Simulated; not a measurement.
**C₄H₁₃Al₂ClO: geometry relaxation (part 1 of 2)**

System: C₄H₁₃Al₂ClO.
Method: RKS PBE0-D4/def2-SVP.

The input holds or restrains some coordinates. Figures and captions count atoms from 1; the log counts them from 0 in places.

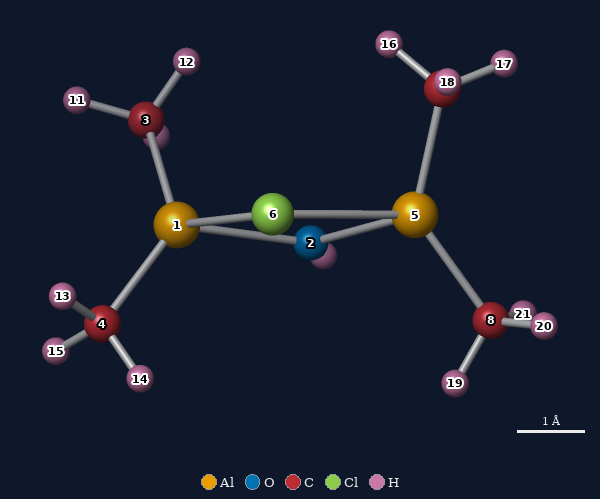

Figure 1. The input geometry (ball-and-stick view, seen at a tilt; atoms are numbered from 1 in the order of the input). Sticks mark near contacts.

**Key numbers**

- outcome: converged under the restraints of the input
- total energy: −32098.6589 eV
- mean-field energy: −32098.2150 eV
- dispersion energy: −0.4439 eV
- SCF solution under orbital rotations: stable
- largest force (length of the vector) at the end, held atoms and coordinates included: 2.649 eV/Å
- dipole moment: 1.95 D
- hardware: 4 CPU threads and a GPU, shared host
- wall time: 72 s (CPU time 57 s)
- peak memory: 1 GiB

**Input file**
```yaml
crystal:
  periodic: [false, false, false]
  atoms:
    - {symbol: Al, position_ang: [-1.734300, -0.356800, 0.428400]}
    - {symbol: O, position_ang: [0.281100, -1.035100, -0.049000]}
    - {symbol: C, position_ang: [-2.565300, -0.831200, -1.317800]}
    - {symbol: C, position_ang: [-2.480500, -0.359300, 2.266500]}
    - {symbol: Al, position_ang: [1.750600, 0.564500, -0.229200]}
    - {symbol: Cl, position_ang: [-0.311200, 1.794500, 0.775700]}
    - {symbol: C, position_ang: [1.738300, 1.654700, -1.889800]}
    - {symbol: C, position_ang: [3.220400, -0.221300, 0.855100]}
    - {symbol: H, position_ang: [0.488700, -1.939400, -0.259000]}
    - {symbol: H, position_ang: [-2.384700, -1.892100, -1.525700]}
    - {symbol: H, position_ang: [-3.648700, -0.695200, -1.323600]}
    - {symbol: H, position_ang: [-2.161500, -0.275800, -2.169000]}
    - {symbol: H, position_ang: [-3.141700, 0.512500, 2.328500]}
    - {symbol: H, position_ang: [-1.729300, -0.235400, 3.050900]}
    - {symbol: H, position_ang: [-3.090100, -1.228300, 2.521500]}
    - {symbol: H, position_ang: [0.797100, 1.561600, -2.441200]}
    - {symbol: H, position_ang: [2.553900, 1.467000, -2.590800]}
    - {symbol: H, position_ang: [1.817600, 2.707300, -1.591900]}
    - {symbol: H, position_ang: [2.907600, -0.613200, 1.827800]}
    - {symbol: H, position_ang: [4.038400, 0.481500, 1.033200]}
    - {symbol: H, position_ang: [3.653400, -1.060500, 0.299500]}
basis:
  gaussian: {orbitals: def2-SVP}
hamiltonian: {xc: pbe0, dispersion: d4}
relax: {f_tol: 0.04, max_steps: 150, escape_saddle: false, constraints: [{distance: [0, 5]}, {distance: [1, 4]}, {distance: [0, 1]}, {distance: [4, 5]}]}
```

Run as:
```bash
dft run in.yaml --threads 4 --pin off --events-out ev --progress --plain --max-ram 66560MiB --backend cuda --devices 0, --max-vram 37GiB
```

**Output**
```
Functional definition: PBE0
  name "PBE0"
  cite "Adamo & Barone, J. Chem. Phys. 110, 6158 (1999) doi:10.1063/1.478522"
  cite "Perdew, Burke & Ernzerhof, Phys. Rev. Lett. 77, 3865 (1996) doi:10.1103/PhysRevLett.77.3865"
  parent pbe
  parameter a = 0.25
  parameter kappa = 0.804
  parameter beta = 0.06672455060314922
  exchange = (1 - a)*pbe_x(kappa = kappa, mu = beta*pi^2/3) + a*exact_x
  correlation = pbe_c(beta = beta)
2009 factors; integrals over basis functions are off by at most 3.7e-4 eV
mean field evaluation 1: about -32077.3475 eV, gradient 9.4e1 eV
mean field evaluation 2: about -32067.0509 eV, gradient 1.1e2 eV
mean field evaluation 4: about -32097.6738 eV, gradient 4.0e0 eV
mean field evaluation 8: about -32097.7343 eV, gradient 1.6e-1 eV
mean field evaluation 16: about -32097.7344 eV, gradient 2.4e-5 eV
mean field -32097.73438767 eV, -1179.5699821210 hartree, gradient 2.4e-5 eV, S^2 0.000000; 0 other end points of the search recorded, 0 dependent functions left out
the calculation of the forces begins
reference -32097.73443010 eV, -1179.5699836804 hartree; 44, 44 occupied and 145, 145 virtual orbitals, 2009 factors
relax step   1: F+E_penalty+E_count = -32098.15982005 eV  Δ(F+E_penalty+E_count) = +0.000e0 eV  max|allowed force component| = 6.782e-1 eV/Å  Δτ_max = 0.0000 Å  (27 SCF iters, accepted)
  distance Al 0 - Cl 5 held at 2.602676 Å   reaction = +8.8834e-1 eV/Å
  distance O 1 - Al 4 held at 2.179592 Å   reaction = +2.3560e0 eV/Å
  distance Al 0 - O 1 held at 2.179412 Å   reaction = +2.3289e0 eV/Å
  distance Al 4 - Cl 5 held at 2.602642 Å   reaction = +9.1163e-1 eV/Å
these checks for a lower state are left out or cut short: starts, cluster_reference, orbital_swaps, neighbouring_geometries, increment
2009 factors; integrals over basis functions are off by at most 3.8e-4 eV
mean field -32097.91209495 eV, -1179.5765127430 hartree, gradient 5.7e-6 eV, S^2 0.000000; 0 other end points of the search recorded, 0 dependent functions left out
[... from here on the field's lines of each further geometry are left out, up to the last ...]
relax step   2: F+E_penalty+E_count = -32098.34240510 eV  Δ(F+E_penalty+E_count) = -1.826e-1 eV  max|allowed force component| = 5.100e-1 eV/Å  Δτ_max = 0.1949 Å  (29 SCF iters, accepted)
relax step   3: F+E_penalty+E_count = -32098.43278412 eV  Δ(F+E_penalty+E_count) = -9.038e-2 eV  max|allowed force component| = 1.084e0 eV/Å  Δτ_max = 0.1953 Å  (29 SCF iters, accepted)
relax step   4: F+E_penalty+E_count = -32098.50644360 eV  Δ(F+E_penalty+E_count) = -7.366e-2 eV  max|allowed force component| = 1.074e0 eV/Å  Δτ_max = 0.1952 Å  (29 SCF iters, accepted)
relax step   5: F+E_penalty+E_count = -32098.56409830 eV  Δ(F+E_penalty+E_count) = -5.765e-2 eV  max|allowed force component| = 7.700e-1 eV/Å  Δτ_max = 0.1958 Å  (28 SCF iters, accepted)
relax step   6: F+E_penalty+E_count = -32098.60067637 eV  Δ(F+E_penalty+E_count) = -3.658e-2 eV  max|allowed force component| = 7.562e-1 eV/Å  Δτ_max = 0.1950 Å  (29 SCF iters, accepted)
relax step   7: F+E_penalty+E_count = -32098.62324193 eV  Δ(F+E_penalty+E_count) = -2.257e-2 eV  max|allowed force component| = 5.248e-1 eV/Å  Δτ_max = 0.1114 Å  (29 SCF iters, accepted)
relax step   8: F+E_penalty+E_count = -32098.63426217 eV  Δ(F+E_penalty+E_count) = -1.102e-2 eV  max|allowed force component| = 3.098e-1 eV/Å  Δτ_max = 0.0829 Å  (29 SCF iters, accepted)
relax step   9: F+E_penalty+E_count = -32098.63944361 eV  Δ(F+E_penalty+E_count) = -5.181e-3 eV  max|allowed force component| = 2.147e-2 eV/Å  Δτ_max = 0.0860 Å  (29 SCF iters, accepted)
relax step  10: F+E_penalty+E_count = -32098.64083404 eV  Δ(F+E_penalty+E_count) = -1.390e-3 eV  max|allowed force component| = 3.637e-1 eV/Å  Δτ_max = 0.1813 Å  (28 SCF iters, accepted)
relax step  11: F+E_penalty+E_count = -32098.64503572 eV  Δ(F+E_penalty+E_count) = -4.202e-3 eV  max|allowed force component| = 1.405e-1 eV/Å  Δτ_max = 0.0247 Å  (31 SCF iters, accepted)
relax step  12: F+E_penalty+E_count = -32098.64709654 eV  Δ(F+E_penalty+E_count) = -2.061e-3 eV  max|allowed force component| = 4.368e-3 eV/Å  Δτ_max = 0.0483 Å  (30 SCF iters, accepted)
relax step  13: F+E_penalty+E_count = -32098.64916728 eV  Δ(F+E_penalty+E_count) = -2.071e-3 eV  max|allowed force component| = 1.745e-1 eV/Å  Δτ_max = 0.1889 Å  (28 SCF iters, accepted)
relax step  14: F+E_penalty+E_count = -32098.65113289 eV  Δ(F+E_penalty+E_count) = -1.966e-3 eV  max|allowed force component| = 1.112e-1 eV/Å  Δτ_max = 0.0226 Å  (30 SCF iters, accepted)
relax step  15: F+E_penalty+E_count = -32098.65284288 eV  Δ(F+E_penalty+E_count) = -1.710e-3 eV  max|allowed force component| = 4.327e-2 eV/Å  Δτ_max = 0.0384 Å  (30 SCF iters, accepted)
relax step  16: F+E_penalty+E_count = -32098.65492502 eV  Δ(F+E_penalty+E_count) = -2.082e-3 eV  max|allowed force component| = 9.488e-2 eV/Å  Δτ_max = 0.0915 Å  (29 SCF iters, accepted)
relax step  17: F+E_penalty+E_count = -32098.65557547 eV  Δ(F+E_penalty+E_count) = -6.504e-4 eV  max|allowed force component| = 2.275e-1 eV/Å  Δτ_max = 0.1230 Å  (29 SCF iters, accepted)
relax step  18: F+E_penalty+E_count = -32098.65675693 eV  Δ(F+E_penalty+E_count) = -1.181e-3 eV  max|allowed force component| = 1.271e-1 eV/Å  Δτ_max = 0.0294 Å  (30 SCF iters, accepted)
relax step  19: F+E_penalty+E_count = -32098.65774248 eV  Δ(F+E_penalty+E_count) = -9.856e-4 eV  max|allowed force component| = 4.888e-2 eV/Å  Δτ_max = 0.0229 Å  (24 SCF iters, accepted)
relax step  20: F+E_penalty+E_count = -32098.65859434 eV  Δ(F+E_penalty+E_count) = -8.519e-4 eV  max|allowed force component| = 2.154e-2 eV/Å  Δτ_max = 0.0604 Å  (29 SCF iters, accepted)
the calculation of the forces begins
reference -32098.21499766 eV, -1179.5876442124 hartree; 44, 44 occupied and 145, 145 virtual orbitals, 2009 factors
relax step  21: F+E_penalty+E_count = -32098.65885346 eV  Δ(F+E_penalty+E_count) = -2.591e-4 eV  max|allowed force component| = 3.754e-2 eV/Å  Δτ_max = 0.0783 Å  (29 SCF iters, accepted)
  distance Al 0 - Cl 5 held at 2.602676 Å   reaction = +1.1160e0 eV/Å
  distance O 1 - Al 4 held at 2.179592 Å   reaction = +2.1244e0 eV/Å
  distance Al 0 - O 1 held at 2.179412 Å   reaction = +2.1224e0 eV/Å
  distance Al 4 - Cl 5 held at 2.602642 Å   reaction = +1.1113e0 eV/Å
2009 factors; integrals over basis functions are off by at most 7.4e-4 eV
mean field evaluation 160: about -32068.0829 eV, gradient 1.1e2 eV
```

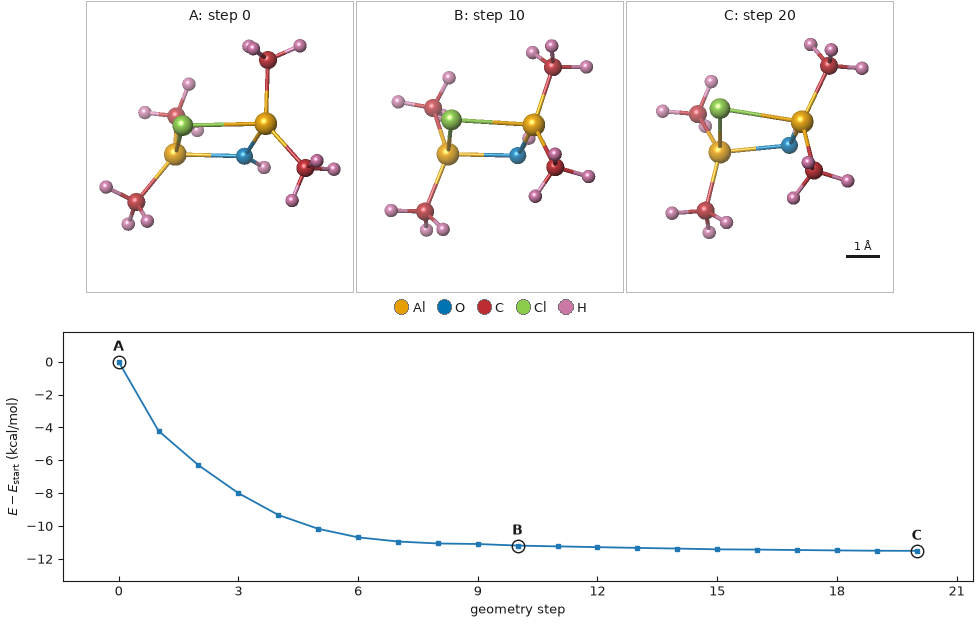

Figure 2. Frames of the restrained relaxation (ball-and-stick view, seen at a tilt) above the curves, on which the letters mark them (the first geometry is step 0 here and step 1 in the log).

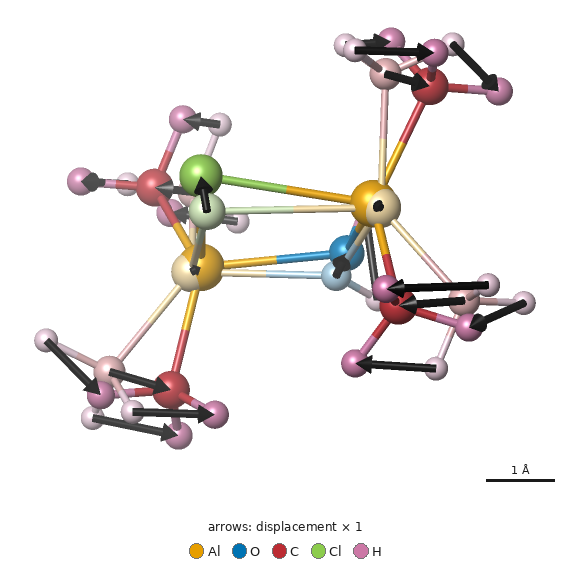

Figure 3. Start (faint) and end (solid) with the displacements as black arrows, at true length (ball-and-stick view, seen at a tilt). The two geometries are laid on each other by the best rigid fit. The atom that moves furthest after the best rigid fit is H20 (1.56 Å). By element the largest moves are H 1.56 Å, C 1.03 Å, Cl 0.59 Å, O 0.49 Å, Al 0.18 Å. Among the contacts that change: Al1–C3 1.991 → 1.945 Å, Al1–C4 1.984 → 1.940 Å, O2–H9 0.951 → 0.965 Å, C3–H11 1.092 → 1.103 Å. Among the angles that change: Cl6–Al5–C8 124.2° → 105.9°, C3–Al1–Cl6 122.8° → 106.7°, O2–Al1–C4 123.4° → 108.4°. After 20 geometry steps the energy has fallen by 11.5 kcal/mol. The largest force component left free by the constraints goes from 0.68 to 0.038 eV/Å. (Atoms are counted from 1 in the order of the input.)

```
mean field -32098.21495676 eV, -1179.5876427095 hartree, gradient 2.1e-5 eV, S^2 0.000000; 1 other end points of the search recorded, 0 dependent functions left out
the calculation of the forces begins
reference -32098.21499766 eV, -1179.5876442124 hartree; 44, 44 occupied and 145, 145 virtual orbitals, 2009 factors
Total energy: -32098.65889435 eV, -1179.6039571151 hartree
Atom 0 at    -1.646666    -0.326483     0.329950 Å, force     2.278243     0.186285    -0.880624 eV/Å
Atom 1 at     0.184103    -1.151271    -0.517310 Å, force    -0.388773     2.398164     1.055103 eV/Å
Atom 2 at    -2.994298    -0.315064    -1.071979 Å, force    -0.008020     0.018119     0.002387 eV/Å
Atom 3 at    -1.726565    -0.813052     2.205835 Å, force     0.013764     0.016868     0.011794 eV/Å
Atom 4 at     1.609705     0.485584    -0.319859 Å, force    -2.256893    -0.955268     0.020029 eV/Å
Atom 5 at    -0.447201     1.981292     0.233078 Å, force     0.372271    -1.641583    -0.187135 eV/Å
Atom 6 at     2.194927     0.974763    -2.108749 Å, force     0.007098    -0.019087    -0.021978 eV/Å
Atom 7 at     2.572465     0.266957     1.349535 Å, force    -0.009404    -0.009073     0.010349 eV/Å
```

Hardware used: one NVIDIA H100 GPU, with 4 threads of AMD EPYC 7R13. The machine and GPU were shared with other jobs. The program was a development build.
